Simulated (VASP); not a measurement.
# Co3Sn2S2: the relaxed cell at several levels, part 2 of 3

Aim: relax Co3Sn2S2 at several levels and hold each cell against experiment. The start is a cell from a database of measured crystal structures.

VASP 6.6.1, plane waves and PAW; the level of theory is named at each step.

Still holding for the runs below: The k-mesh is coarse for a metal.

So far. Step 2 (Relaxation with LDA): It ends with a largest force of 0.001 eV/Å and a pressure of 0.02 GPa. The volume lies -6.1 % from that of the database's start, which holds the thermal and zero-point expansion of its experiment. LDA is known to overbind. The conventional cell has a = 5.245 and c = 12.868 Å. The moments are lost on the way, which shrinks a magnet's cell; a magnetic solution may have been missed.

### 3. Relaxation with PBEsol

This step: PBEsol, spin-polarised from a ferromagnetic start; plane waves and PAW (Co, Sn_d, S) (VASP 6.6.1).

PBEsol restores the gradient expansion of exchange and is tuned for the cells of solids.

INCAR

```
SYSTEM = Co3Sn2S2
PREC = Accurate
ENCUT = 520
EDIFF = 1E-06
NELM = 100
ISMEAR = -1
SIGMA = 0.05
LREAL = .FALSE.
ALGO = Normal
GGA = PS
NBANDS = 49
ISPIN = 2
MAGMOM = 2 2 2 0 0 0 0
LASPH = .TRUE.
LMAXMIX = 4
LORBIT = 11
LWAVE = .FALSE.
LCHARG = .FALSE.
KPAR = 8
IBRION = 2
NSW = 60
ISIF = 3
EDIFFG = -0.01
```

POSCAR

```
Co3Sn2S2
1.0
    2.6786950000      1.5465452793      4.3758000000
   -2.6786950000      1.5465452793      4.3758000000
    0.0000000000     -3.0930905587      4.3758000000
Co Sn S
3 2 2
Direct
    0.0000000000      0.0000000000      0.5000000000
    0.5000000000      0.0000000000      0.0000000000
    0.0000000000      0.5000000000      0.0000000000
    0.5000000000      0.5000000000      0.5000000000
    0.0000000000      0.0000000000      0.0000000000
    0.2830000000      0.2830000000      0.2830000000
    0.7170000000      0.7170000000      0.7170000000
```

KPOINTS

```
Automatic mesh
0
Gamma
5 5 5
0 0 0
```

The projector-augmented-wave data sets are Co, Sn_d and S (PBE family, release 64).

The run is started by

```sh
$ mpirun -np 8 vasp_std
```

Log:

```text
[banner, memory and clock lines left out]
running    8 mpi-ranks, on    1 nodes
 distrk:  each k-point on    1 cores,    8 groups
 distr:  one band on    1 cores,    1 groups

 POSCAR found type information on POSCAR CoSnS
 POSCAR found :  3 types and       7 ions
 [... a notice as in an earlier step ...]

 [... a notice as in an earlier step ...]

 LDA part: xc-table for (Slater+PW92), standard interpolation
 POSCAR, INCAR and KPOINTS ok, starting setup
 FFT: planning ... GRIDC
 FFT: planning ... GRID_SOFT
 FFT: planning ... GRID
 WAVECAR not read
 entering main loop
       N       E                     dE             d eps       ncg     rms          rms(c)
DAV:   1     0.678403589825E+03    0.67840E+03   -0.28712E+04  3892   0.195E+03
DAV:   2     0.688744425913E+02   -0.60953E+03   -0.57414E+03  3724   0.518E+02
DAV:   3    -0.392535155285E+02   -0.10813E+03   -0.10282E+03  3987   0.191E+02
DAV:   4    -0.461284780603E+02   -0.68750E+01   -0.67810E+01  4387   0.502E+01
DAV:   5    -0.463448670680E+02   -0.21639E+00   -0.21617E+00  4680   0.862E+00    0.241E+01
DAV:   6    -0.538709176402E+02   -0.75261E+01   -0.42798E+01  4371   0.773E+01    0.300E+01
DAV:   7    -0.435153821925E+02    0.10356E+02   -0.22799E+01  4400   0.659E+01    0.741E+00
DAV:   8    -0.435593872522E+02   -0.44005E-01   -0.24265E+00  4693   0.881E+00    0.345E+00
DAV:   9    -0.435403942444E+02    0.18993E-01   -0.29320E-01  4541   0.483E+00    0.158E+00
DAV:  10    -0.435399604995E+02    0.43374E-03   -0.25193E-02  4943   0.107E+00    0.854E-01
DAV:  11    -0.435407846627E+02   -0.82416E-03   -0.73406E-03  5381   0.672E-01    0.337E-01
DAV:  12    -0.435412291504E+02   -0.44449E-03   -0.17548E-03  5295   0.297E-01    0.133E-01
DAV:  13    -0.435412642969E+02   -0.35146E-04   -0.22135E-04  4668   0.928E-02    0.645E-02
DAV:  14    -0.435412659737E+02   -0.16768E-05   -0.17312E-05  4815   0.266E-02    0.287E-02
DAV:  15    -0.435412667231E+02   -0.74935E-06   -0.86252E-06  4491   0.223E-02
   1 F= -.43541267E+02 E0= -.43527300E+02  d E =-.435413E+02  mag=     0.9366
 curvature:   0.00 expect dE= 0.000E+00 dE for cont linesearch  0.000E+00
 trial: gam= 0.00000 g(F)=  0.543E-01 g(S)=  0.279E+00 ort = 0.000E+00 (trialstep = 0.100E+01)
 search vector abs. value=  0.334E+00
 bond charge predicted
       N       E                     dE             d eps       ncg     rms          rms(c)
DAV:   1    -0.481048150392E+02   -0.45635E+01   -0.67550E+01  4166   0.822E+01    0.181E+01
DAV:   2    -0.516893150525E+02   -0.35845E+01   -0.32310E+01  4370   0.763E+01    0.222E+01
DAV:   3    -0.437458414721E+02    0.79435E+01   -0.20470E+01  4281   0.637E+01    0.488E+00
DAV:   4    -0.435637993312E+02    0.18204E+00   -0.26695E+00  4596   0.963E+00    0.262E+00
DAV:   5    -0.435191326448E+02    0.44667E-01   -0.13977E-01  4973   0.325E+00    0.153E+00
DAV:   6    -0.435079938089E+02    0.11139E-01   -0.54874E-02  5133   0.120E+00    0.518E-01
DAV:   7    -0.435062589156E+02    0.17349E-02   -0.73705E-03  4186   0.572E-01    0.330E-01
DAV:   8    -0.435056036350E+02    0.65528E-03   -0.21194E-03  4785   0.212E-01    0.155E-01
DAV:   9    -0.435055491264E+02    0.54509E-04   -0.36974E-04  5284   0.127E-01    0.975E-02
DAV:  10    -0.435055538058E+02   -0.46794E-05   -0.16774E-04  4984   0.781E-02    0.464E-02
DAV:  11    -0.435055518847E+02    0.19211E-05   -0.31850E-05  4608   0.552E-02    0.269E-02
DAV:  12    -0.435055532456E+02   -0.13608E-05   -0.10100E-05  4713   0.154E-02    0.116E-02
DAV:  13    -0.435055534481E+02   -0.20252E-06   -0.74999E-07  1993   0.804E-03
   2 F= -.43505553E+02 E0= -.43489378E+02  d E =0.357133E-01  mag=     0.7654
[...]
3 F= -.43621437E+02 E0= -.43606972E+02  d E =-.801700E-01  mag=     0.8933
[...]
4 F= -.43621440E+02 E0= -.43606954E+02  d E =-.801731E-01  mag=     0.8921
[...]
5 F= -.43621730E+02 E0= -.43607195E+02  d E =-.289975E-03  mag=     0.8911
 trial-energy change:   -0.000290  1 .order   -0.000292   -0.000437   -0.000147
 step:   1.3472(harm=  1.3472)  dis= 0.00102  next Energy=   -43.621769 (dE=-0.329E-03)
 bond charge predicted
       N       E                     dE             d eps       ncg     rms          rms(c)
DAV:   1    -0.436220800939E+02   -0.35025E-03   -0.94588E-03  4218   0.583E-01    0.108E-01
DAV:   2    -0.436218925905E+02    0.18750E-03   -0.70204E-04  4464   0.322E-01    0.712E-02
DAV:   3    -0.436218493998E+02    0.43191E-04   -0.36037E-04  4598   0.252E-01    0.716E-02
DAV:   4    -0.436217631641E+02    0.86236E-04   -0.15847E-04  4978   0.141E-01    0.130E-02
DAV:   5    -0.436217631936E+02   -0.29523E-07   -0.24976E-05  4318   0.427E-02    0.624E-03
DAV:   6    -0.436217633740E+02   -0.18044E-06   -0.25698E-06  3067   0.116E-02
   6 F= -.43621763E+02 E0= -.43607202E+02  d E =-.323562E-03  mag=     0.8906
 curvature:  -0.68 expect dE=-0.214E-04 dE for cont linesearch -0.465E-08
 trial: gam=-0.00953 g(F)=  0.398E-06 g(S)=  0.309E-04 ort = 0.184E-05 (trialstep = 0.985E+00)
 search vector abs. value=  0.313E-04
 reached required accuracy - stopping structural energy minimisation
```

It took 3 min on 8 MPI ranks of AMD EPYC 7R43, shared host; peak memory 3.1 GiB.

OUTCAR, selected parts (step 3):

```text
The static configuration has the point symmetry D_3d.

 Found     19 irreducible k-points:

   NELECT =      67.0000    total number of electrons

 E-fermi :  10.1548

 spin component 1
 k-point     1 :       0.0000    0.0000    0.0000
  band No.  band energies     occupation
    ...
     32       9.1841      1.00000
     33       9.1841      1.00000
     34       9.8305      0.99847
     35      10.1534      0.50654
     36      10.1534      0.50654
     37      10.3513      0.01924
     38      10.8929      0.00000
     39      13.6594      0.00000
     40      13.6594      0.00000
     41      14.0585      0.00000
    ...

 k-point     2 :       0.2000    0.0000    0.0000
  band No.  band energies     occupation
    ...
     31       9.0738      1.00000
     32       9.2229      1.00000
     33       9.2737      1.00000
     34       9.9836      0.96844
     35      10.1476      0.53590
     36      10.3355      0.02622
     37      11.0827      0.00000
     38      11.2862      0.00000
     39      12.9911      0.00000
     40      13.2470      0.00000
    ...

 k-point     3 :       0.4000    0.0000    0.0000
  band No.  band energies     occupation
    ...
     30       8.9946      1.00000
     31       9.1137      1.00000
     32       9.1323      1.00000
     33       9.5902      0.99999
     34      10.0825      0.80910
     35      10.2968      0.05516
     36      10.8704      0.00000
     37      11.1320      0.00000
     38      12.4790      0.00000
     39      12.6616      0.00000
    ...

 k-point     4 :       0.2000    0.2000    0.0000
  band No.  band energies     occupation
    ...
     30       9.0032      1.00000
     31       9.0765      1.00000
     32       9.1970      1.00000
     33       9.2541      1.00000
     34       9.8572      0.99741
     35      10.4844      0.00137
     36      10.7544      0.00001
     37      11.0317      0.00000
     38      11.4614      0.00000
     39      12.5221      0.00000
    ...

  Total        0.0323853      0.0323853      0.0488907      0.0000000     -0.0000000      0.0000000
  in kB        0.4950473      0.4950473      0.7473525      0.0000000     -0.0000000      0.0000000
  external PRESSURE =       0.5791491 kB  Pullay stress =       0.0000000 kB

  energy-cutoff  :      520.00
  volume of cell :      104.81
      direct lattice vectors                 reciprocal lattice vectors
     2.644799008  1.526975419  4.325489948     0.189050283  0.109148232  0.077062561
    -2.644799008  1.526975419  4.325489948    -0.189050283  0.109148232  0.077062561
     0.000000000 -3.053950839  4.325489948     0.000000000 -0.218296463  0.077062561

 POSITION                                       TOTAL-FORCE (eV/Angst)
 -----------------------------------------------------------------------------------
      0.00000     -1.52698      2.16274        -0.000000      0.000000      0.000000
      1.32240     -2.29046      6.48823        -0.000000      0.000000      0.000000
     -1.32240     -2.29046      6.48823         0.000000      0.000000     -0.000000
      0.00000     -0.00000      6.48823        -0.000000      0.000000      0.000000
      0.00000     -3.05395      4.32549         0.000000      0.000000     -0.000000
      0.00000     -0.00000      3.65696         0.000000     -0.000000      0.002030
      0.00000     -0.00000      9.31951        -0.000000      0.000000     -0.002030
 -----------------------------------------------------------------------------------
    total drift:                               -0.000000      0.000000      0.000000

  FREE ENERGIE OF THE ION-ELECTRON SYSTEM (eV)
  ---------------------------------------------------
  free  energy   TOTEN  =       -43.6217633740 eV

  energy  without entropy=      -43.5926411576  energy(sigma->0) =      -43.60720227

 total charge
# of ion       s       p       d       tot
------------------------------------------
    1        0.420   0.575   7.530   8.525
    2        0.420   0.575   7.530   8.525
    3        0.420   0.575   7.530   8.525
    4        1.166   1.083  10.059  12.309
    5        1.162   1.063  10.051  12.276
    6        1.337   2.341   0.000   3.677
    7        1.337   2.341   0.000   3.677
--------------------------------------------------
tot          6.262   8.553  42.699  57.514

 magnetization (x)
# of ion       s       p       d       tot
------------------------------------------
    1       -0.000  -0.005   0.306   0.301
    2       -0.000  -0.005   0.306   0.301
    3       -0.000  -0.005   0.306   0.301
    4        0.014  -0.019  -0.003  -0.008
    5        0.006  -0.016  -0.004  -0.013
    6       -0.000   0.010   0.000   0.010
    7       -0.000   0.010   0.000   0.010
--------------------------------------------------
tot          0.018  -0.030   0.912   0.901

[... 8 parts as in an earlier step ...]

[... 9 further parts left out ...]
```

CONTCAR:

```
Co3Sn2S2
   1.00000000000000
     2.6447990080578996    1.5269754192283405    4.3254899478288618
    -2.6447990080578996    1.5269754192283405    4.3254899478288618
     0.0000000000000000   -3.0539508385542664    4.3254899478284541
  Co              Sn              S
     3     2     2
Direct
     0.0000000000000000    0.0000000000000000    0.5000000000000000
     0.5000000000000000    0.0000000000000000    1.0000000000000000
     0.0000000000000000    0.5000000000000000    1.0000000000000000
     0.5000000000000000    0.5000000000000000    0.5000000000000000
     0.0000000000000000    0.0000000000000000    1.0000000000000000
     0.2818143460815712    0.2818143460815712    0.2818143460815724
     0.7181856539184287    0.7181856539184287    0.7181856539184275
```

The magnetic state follows from one typed start and may not be the lowest. The PAW data sets were made with PBE, which is usual practice but a small mismatch for other functionals.

Step by step:

```tsv
step	energy less that of the first step (eV)	largest force (eV/Å)	pressure (GPa)	volume (Å³)
1	0.0000	0.7504	-5.40	108.77
2	0.0357	1.0785	7.49	100.72
3	-0.0802	0.0073	-0.12	104.98
4	-0.0802	0.0242	0.01	104.91
5	-0.0805	0.0096	0.04	104.84
6	-0.0805	0.0020	0.06	104.81
```

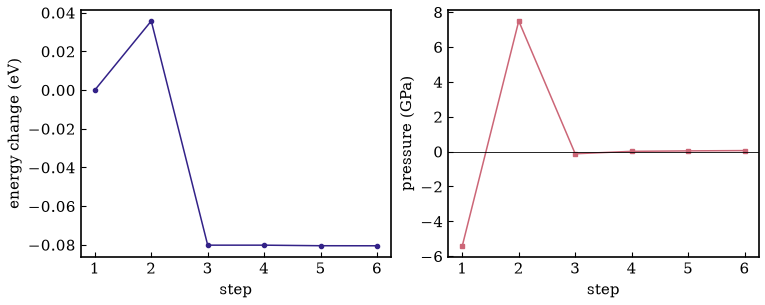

Energy and pressure along the relaxation.

```tsv
conventional cell, symmetrised	before	after	change
a (Å)	5.357	5.290	-1.3 %
b (Å)	5.357	5.290	-1.3 %
c (Å)	13.127	12.976	-1.1 %
volume (Å³/atom)	15.54	14.97	-3.6 %
```

The atoms that moved most (Å, as changes of fractional coordinates times the final cell):

```tsv
atom	dx	dy	dz	length
S7	0.000	0.000	0.015	0.015
S6	0.000	0.000	-0.015	0.015
```

Final coordinates:

```xyz
7
Lattice="2.6448 1.5270 4.3255 -2.6448 1.5270 4.3255 0.0000 -3.0540 4.3255" Properties=species:S:1:pos:R:3 pbc="T T T"
Co    0.0000   -1.5270    2.1627
Co    1.3224    0.7635    2.1627
Co   -1.3224    0.7635    2.1627
Sn    0.0000    0.0000    6.4882
Sn    0.0000    0.0000    0.0000
S     0.0000    0.0000    3.6570
S     0.0000    0.0000    9.3195
```

This step gave:

* free energy (TOTEN): -43.62 eV
* energy at zero smearing: -43.61 eV
* Fermi energy: 10.15 eV
* pressure: 0.05791 GPa
* moment of the cell, from the last line of the log: 0.8906 μB
* SCF cycles over all ionic steps: 58

Spin moment in the PAW sphere by atom:

```tsv
atom	spin moment in the PAW sphere (μB)
Co1	0.301
Co2	0.301
Co3	0.301
Sn4	-0.008
Sn5	-0.013
S6	0.010
S7	0.010
```

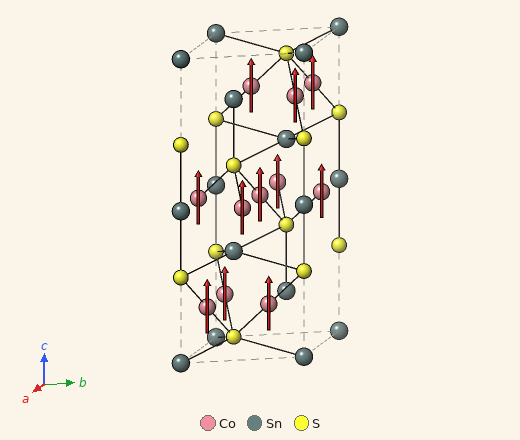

Spin moment in the PAW sphere as arrows, the longest 0.301 μB. Up and down stand for the sign. Arrows give size and sign along the axis of quantisation, drawn up and down the page. Bonds to atoms that aren't drawn are left out. Some periodic images of atoms are drawn too.

It ends at 14.97 Å³/atom, -3.6 % from the start, with 0.06 GPa left. The conventional cell has a = 5.290 and c = 12.976 Å. The largest moment is 0.30 μB.

### 4. Relaxation with r2SCAN

This step: r2SCAN, spin-polarised from a ferromagnetic start; plane waves and PAW (Co, Sn_d, S) (VASP 6.6.1).

r2SCAN adds the kinetic-energy density, costs more than a GGA and is run with LASPH.

INCAR, as its differences from that of step 3:

```diff
@@ -9,3 +9,4 @@
 ALGO = Normal
-GGA = PS
+METAGGA = R2SCAN
+LASPH = .TRUE.
 NBANDS = 49
@@ -13,3 +14,2 @@
 MAGMOM = 2 2 2 0 0 0 0
-LASPH = .TRUE.
 LMAXMIX = 4
```

POSCAR is that of step 3.

KPOINTS is that of step 3.

The run is started by

```sh
$ mpirun -np 8 vasp_std
```

Log:

```text
[banner, memory and clock lines left out]
running    8 mpi-ranks, on    1 nodes
[...]
[... a notice as in an earlier step ...]

 [... a notice as in an earlier step ...]

 LDA part: xc-table for (None), standard interpolation
 POSCAR, INCAR and KPOINTS ok, starting setup
[...]
entering main loop
       N       E                     dE             d eps       ncg     rms          rms(c)
DAV:   1     0.623840724225E+03    0.62384E+03   -0.29562E+04  3900   0.200E+03
DAV:   2    -0.942641496181E+00   -0.62478E+03   -0.58786E+03  3724   0.531E+02
DAV:   3    -0.113683241622E+03   -0.11274E+03   -0.10733E+03  3931   0.198E+02
DAV:   4    -0.120863454372E+03   -0.71802E+01   -0.70825E+01  4422   0.520E+01
[...]
DAV:  15    -0.107279962308E+03   -0.47161E-04   -0.48763E-05  4703   0.555E-02    0.233E-02
DAV:  16    -0.107279967017E+03   -0.47094E-05   -0.14214E-05  3926   0.284E-02    0.102E-02
DAV:  17    -0.107279967415E+03   -0.39808E-06   -0.14365E-06  2697   0.947E-03
   1 F= -.10727997E+03 E0= -.10726992E+03  d E =-.107280E+03  mag=     1.0011
[... from here on, the cycles between the ionic steps are left out ...]
   2 F= -.10728580E+03 E0= -.10727746E+03  d E =-.583008E-02  mag=     1.0003
   3 F= -.10730845E+03 E0= -.10729917E+03  d E =-.284852E-01  mag=     1.0005
   4 F= -.10731378E+03 E0= -.10730490E+03  d E =-.532399E-02  mag=     1.0006
   5 F= -.10731403E+03 E0= -.10730533E+03  d E =-.557613E-02  mag=     1.0006
   6 F= -.10731406E+03 E0= -.10730532E+03  d E =-.560968E-02  mag=     1.0006
   7 F= -.10731406E+03 E0= -.10730533E+03  d E =-.560662E-02  mag=     1.0006
[...]
reached required accuracy - stopping structural energy minimisation
```

It took 11 min on 8 MPI ranks; peak memory 3.4 GiB.

From OUTCAR (step 4):

```text
  Total       -0.0255755     -0.0255755      0.0570533      0.0000000     -0.0000000     -0.0000000
  in kB       -0.3791656     -0.3791656      0.8458341      0.0000000     -0.0000000     -0.0000000
  external PRESSURE =       0.0291676 kB  Pullay stress =       0.0000000 kB

 POSITION                                       TOTAL-FORCE (eV/Angst)
 -----------------------------------------------------------------------------------
     -0.00000     -1.54830      2.16896         0.000000      0.000000      0.000000
      1.34087      0.77415      2.16896         0.000000      0.000000      0.000000
     -1.34087      0.77415      2.16896        -0.000000      0.000000     -0.000000
     -0.00000     -0.00000      6.50689         0.000000      0.000000      0.000000
      0.00000      0.00000      0.00000         0.000000      0.000000      0.000000
     -0.00000     -0.00000      3.64969        -0.000000     -0.000000      0.005790
     -0.00000     -0.00000      9.36410         0.000000      0.000000     -0.005790
 -----------------------------------------------------------------------------------
    total drift:                                0.000000      0.000000     -0.000000

  FREE ENERGIE OF THE ION-ELECTRON SYSTEM (eV)
  ---------------------------------------------------
  free  energy   TOTEN  =      -107.3140592365 eV

  energy  without entropy=     -107.2966027202  energy(sigma->0) =     -107.30533098

 magnetization (x)
# of ion       s       p       d       tot
------------------------------------------
    1       -0.001  -0.015   0.441   0.426
    2       -0.001  -0.015   0.441   0.426
    3       -0.001  -0.015   0.441   0.426
    4        0.010  -0.045  -0.010  -0.045
    5        0.005  -0.050  -0.010  -0.056
    6       -0.002  -0.009   0.000  -0.011
    7       -0.002  -0.009   0.000  -0.011
--------------------------------------------------
tot          0.009  -0.157   1.304   1.155

[... 2 parts as in an earlier step ...]

[... 2 further parts left out ...]
[key lines of the parts left out:]
E-fermi :   9.6806
```

The steps of the relaxation:

```tsv
step	energy less that of the first step (eV)	largest force (eV/Å)	pressure (GPa)	volume (Å³)
1	0.0000	0.7380	-2.14	108.77
2	-0.0058	0.3670	3.49	105.52
3	-0.0285	0.1845	0.78	107.03
4	-0.0338	0.0397	0.23	107.81
5	-0.0341	0.0160	0.00	108.12
6	-0.0341	0.0010	0.06	108.05
7	-0.0341	0.0058	0.00	108.07
```

```tsv
conventional cell, symmetrised	before	after	change
a (Å)	5.357	5.363	+0.1 %
b (Å)	5.357	5.363	+0.1 %
c (Å)	13.127	13.014	-0.9 %
volume (Å³/atom)	15.54	15.44	-0.6 %
```

The atoms that moved most (Å, as changes of fractional coordinates times the final cell):

```tsv
atom	dx	dy	dz	length
S7	0.000	0.000	0.033	0.033
S6	0.000	0.000	-0.033	0.033
```

The relaxed structure:

```
Co Sn S
1.0
     2.68174    1.54830    4.33793
    -2.68174    1.54830    4.33793
     0.00000   -3.09661    4.33793
Co Sn S
3 2 2
Direct
  0.00000 0.00000 0.50000
  0.50000 0.00000 0.00000
  0.00000 0.50000 0.00000
  0.50000 0.50000 0.50000
  0.00000 0.00000 0.00000
  0.28045 0.28045 0.28045
  0.71955 0.71955 0.71955
```

Spin moment in the PAW sphere by atom:

```tsv
atom	spin moment in the PAW sphere (μB)
Co1	0.426
Co2	0.426
Co3	0.426
Sn4	-0.045
Sn5	-0.056
S6	-0.011
S7	-0.011
```

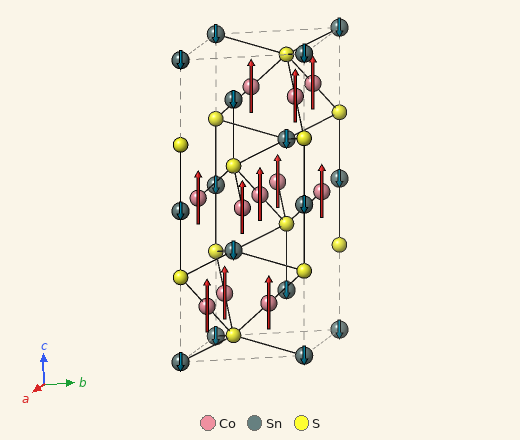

Spin moment in the PAW sphere as arrows, the longest 0.426 μB. Up and down stand for the sign. Arrows give size and sign along the axis of quantisation, drawn up and down the page. Each arrow also spans its atom, so small moments look longer than they are. The two directions have two colours. Bonds to atoms that aren't drawn are left out. Some periodic images of atoms are drawn too.

It ends at 15.44 Å³/atom, -0.6 % from the start, with 0.00 GPa left. The conventional cell has a = 5.363 and c = 13.014 Å. The largest moment is 0.43 μB.

(Continued in part 3 of 3.)

[Lines on the potential files, build, host, timing and source positions are cut from VASP's logs without a mark.]

[Logs are printed without paths, hosts, clocks, repeated set-up lines and the standing remarks that a program may print on its own settings, such as how far it seeks lower states.]

[Hosts, paths, dates, database ids (printed as entryN), source tags and the programs' standing remarks are cut or masked in the printed files.]

[A measured line is paired with the nearest computed mode of its activity, which favours agreement.]

[In band tables of VASP the shares of atoms and orbitals are scaled to a sum of 1 inside the atoms' spheres.]
